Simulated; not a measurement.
# Atomic motion in the optical modes of LaIrGe₃

LaIrGe₃, tetragonal, space group I4mm (No. 107), with a = 4.415 Å and c = 10.040 Å. Drawn are three of the zone-centre modes. The arrows give direction and relative size of each atom's displacement. Modes computed with PBEsol by linear response (a plane-wave cutoff of 420 eV and 10 × 10 × 10 k-points), at the computed lattice constants.

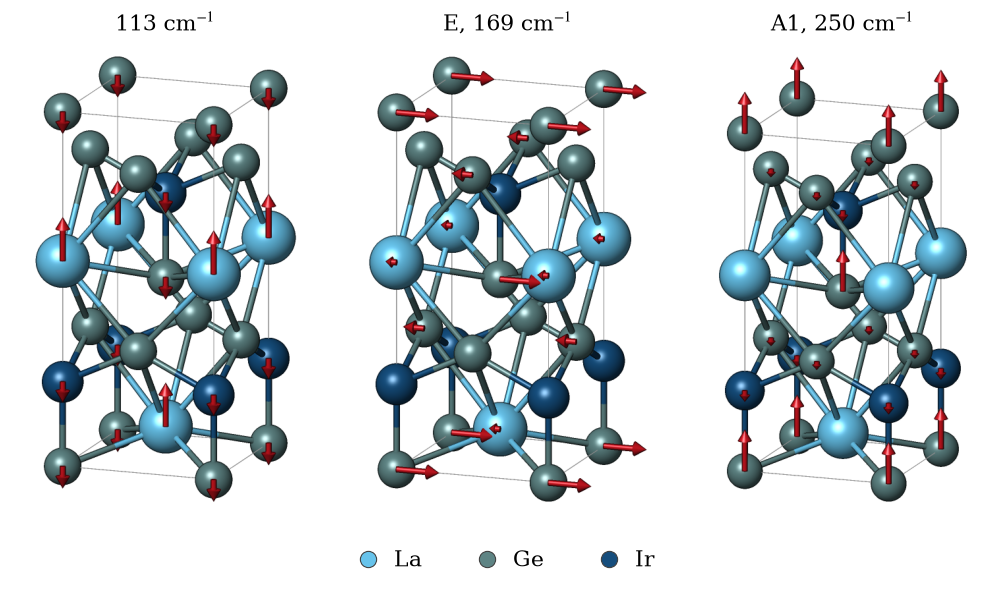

- The mode at 113 cm⁻¹: La has 69 % of the kinetic energy.
- The E mode at 169 cm⁻¹ is twofold, so the motion can also point elsewhere; in it Ge has 90 % of the kinetic energy.
- The A1 mode at 250 cm⁻¹: Ge has 84 % of the kinetic energy.

Away from the zone centre this structure has imaginary frequencies with PBEsol, so it isn't stable at this level.

Cost of the run (DFPT phonons, PBEsol, LaGe3Ir, 5 atoms, k-mesh 10×10×10, cutoff 420 eV): 7 s of wall time on 1 × NVIDIA GB200 with 16 threads of Arm Neoverse V2, shared host.
